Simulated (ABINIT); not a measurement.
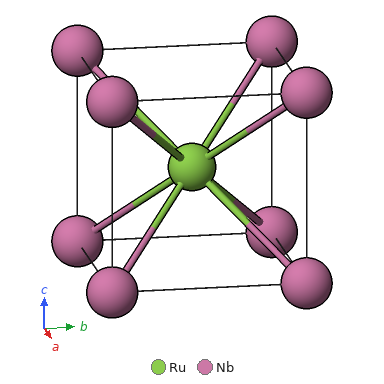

System: NbRu, space group Pm-3m (No. 221). The picture shows the conventional cell.

Input file:
```
ndtset 7
getwfk -1
scalecart1 3*0.9795861087
scalecart2 3*0.9864848297
scalecart3 3*0.9932883884
scalecart4 3*1.0000000000
scalecart5 3*1.0066227096
scalecart6 3*1.0131594038
scalecart7 3*1.0196128224

pp_dirpath "./"
pseudos "Ru.GGA_PBE-JTH.xml, Nb.GGA_PBE-JTH.xml"

acell 3.184 3.184 3.184 Angstrom
rprim
     1.0000000000     0.0000000000     0.0000000000
     0.0000000000     1.0000000000     0.0000000000
     0.0000000000     0.0000000000     1.0000000000
ntypat 2
znucl 44 41
natom 2
typat 1 2
xred
     0.5000000000     0.5000000000     0.5000000000
     0.0000000000     0.0000000000     0.0000000000

ecut 16.0
pawecutdg 32.0

kptopt 1
ngkpt 8 8 8
nshiftk 1
shiftk 0.0 0.0 0.0

ixc 11

nband 19
occopt 3
tsmear 0.00183747

nstep 100
tolvrs 1.0e-9

iomode 3
prtwf 1
prtden 0
prteig 0
prtebands 0
enunit 1
```

Run as:
```bash
abinit run.abi > log 2>&1
```

Method: plane-wave DFT, no spin polarisation; energies at scaled volumes of the given cell, shape and fractions fixed, counted from the fit's minimum, third-order Birch-Murnaghan fit (ABINIT 10.8.3). Level: PBE.

- k mesh: 8×8×8
- occupations: Fermi–Dirac
- smearing width: 0.05 eV
- potentials: JTH PAW PBE v2.0
- wave cutoff: 435.4 eV
- program settings: ecut fine grid 870.764 eV

What does the calculation give for the energy and pressure against volume? The volume takes the values 15.17, 15.49, 15.82, 16.14, 16.46, 16.79, 17.11 Å³/atom.

A third-order Birch–Murnaghan fit gives V0 = 15.99 Å³/atom, B0 = 230 GPa and B′ = 4.2. The energy is 32.92 meV/atom at volume 15.17 Å³/atom and 49.82 meV/atom at 17.11 Å³/atom; the lowest computed point is at volume 16.14 Å³/atom (1.00 meV/atom). The pressure falls from 13.18 GPa at volume 15.17 Å³/atom to −13.80 GPa at 17.11 Å³/atom, and changes sign near 15.97 Å³/atom.

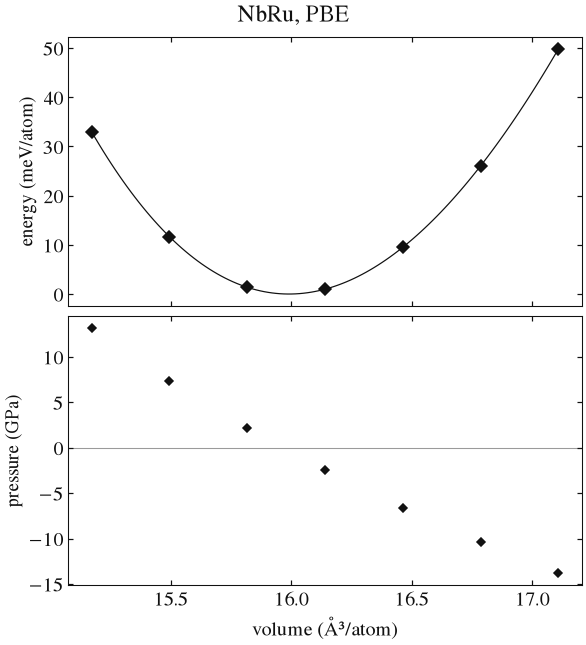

Caveats: pressures at fixed basis lie under the slope of the energies.

Time and hardware: the PBE equation of state behind this (2 atoms in its input) took 73 s of wall time on one thread of Intel Xeon 6975P-C (Granite Rapids). The host was shared with other jobs.
